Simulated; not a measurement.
# Run report: SnTe, single-point calculation

System: SnTe (Pm-3m, 2 atoms in the cell).
Method: DFT, PBE, dispersion d3bj, plane waves, PAW, no spin polarisation.

The structure derives from a Materials Project entry.

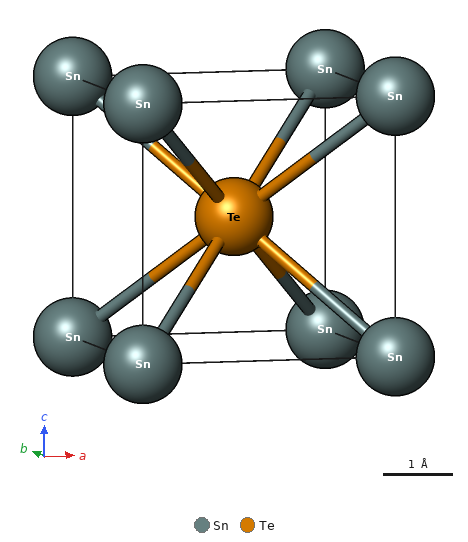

**Figure 1.** The structure (ball-and-stick view of the cell of the calculation, seen slightly off an axis).

Input file
```yaml
crystal:
  lattice:
    - [3.8258851498, 0.0, 0.0]
    - [0.0, 3.8258851498, 0.0]
    - [0.0, 0.0, 3.8258851498]
  atoms:
    - { symbol: Sn, position: [0.0, 0.0, 0.0] }
    - { symbol: Te, position: [0.5, 0.5, 0.5] }
basis:
  ecutwfc: 420
kpoints:
  mp_grid: { grid: [16, 16, 16] }
hamiltonian:
  xc: pbe
  dispersion: d3bj
scf:
  occupations: { method: gaussian, width: 0.15 }
  lower_state_search: light
output:
  forces: true
  eigenvalues: true
  stress: true
```

Run on 1 thread of Arm Neoverse V1, 24 GiB of memory available, shared host.

Command:
```bash
dft run input.yaml --threads 1 --pin off --max-ram 2560MiB --backend cpu --events-out ev --progress --plain --runs-dir out
```

Output
```
Engine: dft, aarch64-unknown-linux-gnu
Pseudopotentials: kind: paw
Pseudopotential: Sn, paw, valence charge 14, recommended cutoff 420 eV (normal), Sn.paw
Pseudopotential: Te, paw, valence charge 16, recommended cutoff 420 eV (normal), Te.paw
Functional definition: PBE
  parameter kappa = 0.804
  parameter beta = 0.06672455060314922
  exchange = pbe_x(kappa = kappa, mu = beta*pi^2/3)
  correlation = pbe_c(beta = beta)
Crystal: 2 atoms, lattice volume = 56.001 Å³
Basis set: ecut = 420 eV, 1045 PW (Γ), exchange–correlation on 54×54×54 points (8 copies of the dense FFT grid, shifted against one another)
Bands: 19, of which v1, the nominal top of the filled ones, is band 15 counted from 1 (14 counted from 0)
Symmetry: 48 space group operations
Space group: Pm-3m (ITA 221), of the structure as read, at distance tolerance 3.8e-5 Å
k-points: 165 of 4096
Non-local potential: Sn, projectors of the file, l = 0: 2, l = 1: 2, l = 2: 2, l = 3: 2
Non-local potential: Te, projectors of the file, l = 0: 2, l = 1: 2, l = 2: 2, l = 3: 2
PAW form: soft (Blöchl's): semilocal exchange-correlation on the pseudo side does not see the compensation charge
PAW one-centre angular grid: Sn, 590 points (default); XC on 64 Gauss nodes
PAW one-centre angular grid: Te, 590 points (default); XC on 64 Gauss nodes
Initial density: superposition of atomic densities (neutral atoms: chi_scale 0, normalization atom), corrected by the library's trained network
Initial wavefunctions: pseudopotential atomic-orbital guess
Functional: x = pbe(κ = 0.804, μ = 0.2195149727645171), c = pbe(β = 0.06672455060314922)
SCF iter   1: F=—  HF=-13005.141042 eV  |F-HF|=—  |Δ(HF+E_count)|=         —  Δρ=1.43e-3  dr2=1.12e-3  ethr=1.77e-3  ⟨swp⟩=5.7  Hψ=15331  notcnv=0
preconditioner: auto → Kerker (q_TF=auto, 2.459 Å⁻¹)  [metal: Δε(μ)=0.008 eV  Ē_g=17.040 eV  σ=0.150 eV  W_gap=0.03  n_scr=18 (ndim 8)  ℏωp=22.2 eV  f_vac=0.000  D(μ)=1.30/eV (n_scr^D=6)]
SCF iter   2: F=—  HF=-13005.139780 eV  |F-HF|=—  |Δ(HF+E_count)|=   1.26e-3  Δρ=8.75e-4  dr2=5.80e-4  ethr=3.74e-6  ⟨swp⟩=2.1  Hψ=6505  notcnv=0
SCF iter   3: F=—  HF=-13005.139806 eV  |F-HF|=—  |Δ(HF+E_count)|=   2.56e-5  Δρ=3.22e-4  dr2=5.83e-5  ethr=1.93e-6  ⟨swp⟩=2.3  Hψ=4458  notcnv=0
SCF iter   4: F=—  HF=-13005.139840 eV  |F-HF|=—  |Δ(HF+E_count)|=   3.42e-5  Δρ=1.12e-4  dr2=4.92e-6  ethr=1.94e-7  ⟨swp⟩=2.5  Hψ=4377  notcnv=0
SCF iter   5: F=—  HF=-13005.139838 eV  |F-HF|=—  |Δ(HF+E_count)|=   2.49e-6  Δρ=3.27e-5  dr2=3.92e-7  ethr=1.64e-8  ⟨swp⟩=2.0  Hψ=5633  notcnv=0
SCF iter   6: F=-13005.139837 eV  HF=-13005.139837 eV  |F-HF|=2.18e-8  |Δ(HF+E_count)|=   3.29e-7  Δρ=1.16e-5  dr2=6.10e-8  ethr=3.33e-10  ⟨swp⟩=6.4  Hψ=15190  notcnv=0
SCF 1 converged in 6 iterations: F = -13005.139837 eV  dr2 = 6.10e-8
  greatest PAW one-centre occupation: 0.998 electrons in one spin orbital (limit 2), on the Te atom at site 1 (counted from 0), in its partial waves of l = 2
SCF converged after 6 iterations
Free energy (F): -13005.139837 eV
Harris-Foulkes:  -13005.139837 eV  (|F-HF|=2.18e-8)
Internal energy: -13005.125227 eV  (E = F + TS)
E sigma→0 (E₀):  -13005.132532 eV
Entropy (-TS):   -0.014611 eV (-7.305 meV/atom)
Fermi energy:    10.856913 eV
--- Per-component energies (eV) ---
  E_band       = -306.890111
  E_kinetic    = 366.357817
  E_local      = -1870.207606  (includes V_loc(G=0)·N_el)
  E_nonlocal   = -343.200277
  E_hartree    = 1235.810737
  E_xc         = -507.864614
  E_vxc        = -201.191791  (∫ρ·V_xc dr)
  E_paw        = -8795.616351  (= ΣΔE_a)
  E_vpaw       = -730.280734  (= ΣTr[D̂ρ^β])
  E_aug_tail   = -0.000212  (compensation charges beyond the density's cutoff)
  E_ewald      = -3089.516309
  E_disp       = -0.888411  (pairwise vdW)
  E_smearing   = -0.014611  (= −TS)
  E_closure    = -0.000000  (closes the sum)
  Σ components = -13005.139837   (vs F -13005.139837, Δ=0.00e0)
--- Forces (eV/Å), atoms counted from 1 ---
  atom   1  Sn     0.00000000     0.00000000     0.00000000
  atom   2  Te    -0.00000000     0.00000000     0.00000000
  max |Σ_I F_I| component: 2.17e-30 eV/Å
--- Stress (GPa, compression-positive) ---
       -0.229013       0.000000       0.000000
        0.000000      -0.229013       0.000000
        0.000000       0.000000      -0.229013
  P = ⅓ Tr σ = -0.2290 GPa (-2.290 kbar)
--- Band table (eV; the first three rows and the last of 165) ---
  k-point 0: bands = ["-25.8289", "-25.8289", "-25.8224", "-25.8224", "-25.8224", "-10.7528", "-10.7528", "-10.7070", "-10.7070", "-10.7070", "-1.8825", "5.7418", "8.9868", "8.9868", "8.9868", "14.3234", "14.3234", "16.6259", "16.6259"]
  k-point 1: bands = ["-25.8289", "-25.8286", "-25.8225", "-25.8225", "-25.8224", "-10.7527", "-10.7513", "-10.7075", "-10.7075", "-10.7070", "-1.8491", "5.6080", "8.9883", "9.0252", "9.0252", "14.3577", "14.5470", "16.4246", "16.4934"]
  k-point 2: bands = ["-25.8289", "-25.8278", "-25.8227", "-25.8227", "-25.8224", "-10.7526", "-10.7469", "-10.7091", "-10.7091", "-10.7069", "-1.7500", "5.2354", "9.0235", "9.1395", "9.1395", "14.4606", "15.0331", "16.0444", "16.1214"]
  k-point 164: bands = ["-25.8259", "-25.8259", "-25.8259", "-25.8180", "-25.8180", "-10.7359", "-10.7359", "-10.7359", "-10.6882", "-10.6882", "0.9635", "5.7028", "7.7577", "7.7577", "7.7577", "9.3638", "9.3638", "9.3638", "25.4369"]
```

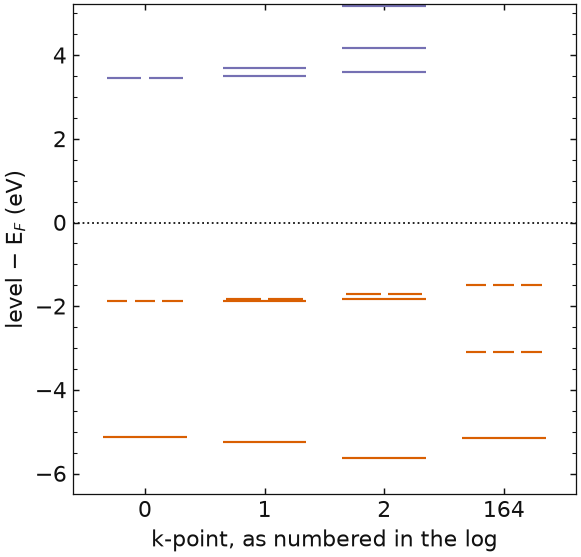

**Figure 2.** Kohn–Sham levels near the Fermi level (dotted) at the few k-points that the log prints; levels within 0.02 eV of each other stand side by side. The system is metallic on the full mesh.

Summary

```csv
quantity,value
outcome,converged
space group (tolerance 0.01 Å),Pm-3m (221)
electrons treated,30
free energy,−13005.1398 eV
Fermi energy,10.857 eV
gap on the k-point mesh,none (metallic)
pressure,−0.23 GPa
largest force (length of the vector),under 0.001 eV/Å
wall time,9.7 s
peak memory,0.42 GiB
```

Remarks

Settings chosen away from the usual ones: scf.lower_state_search set to light.
